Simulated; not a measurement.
# The refractive index n and extinction coefficient k of BeS

BeS, cubic, space group F4̄3m (No. 216), with a = 4.850 Å. The program computed the response with r²SCAN, from independent transitions between the bands, on a mesh of 11 × 11 × 11 k-points, with Gaussian lines of 0.25 eV full width. The curves follow from the dielectric function.

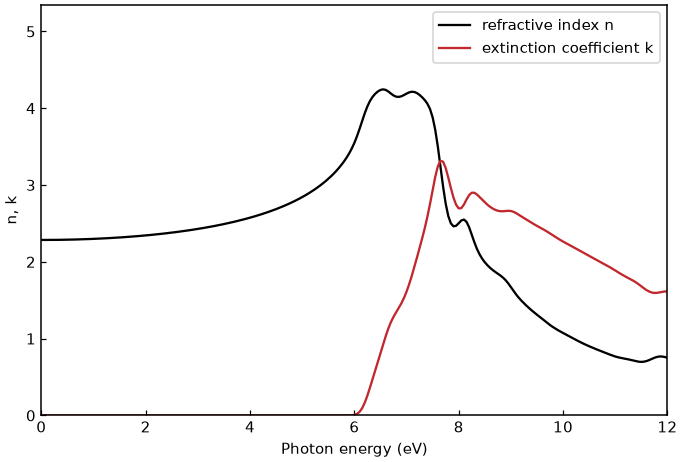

Far below the gap n is 2.28, and at 3 eV it has grown to 2.43. The smallest vertical gap on the mesh is 6.23 eV. k, which sets how fast the wave dies away, is largest at 7.7 eV (3.31).

Weak waves in the curves can still stem from the k-mesh. Excitons, which would raise the index near the gap, are left out. Local fields are left out too. The smallest gap of all, 3.56 eV on the mesh, is indirect; the weak absorption that sets in there needs phonons and is missing here. Since r²SCAN tends to underestimate gaps, a measured index is probably lower.

Cost of the run (SCF and optical response, r2SCAN, BeS, 2 atoms, k-mesh 8×8×8, cutoff 500 eV, dense mesh 11×11×11): 16 s of wall time on 2 threads of Arm Neoverse V1, shared host.
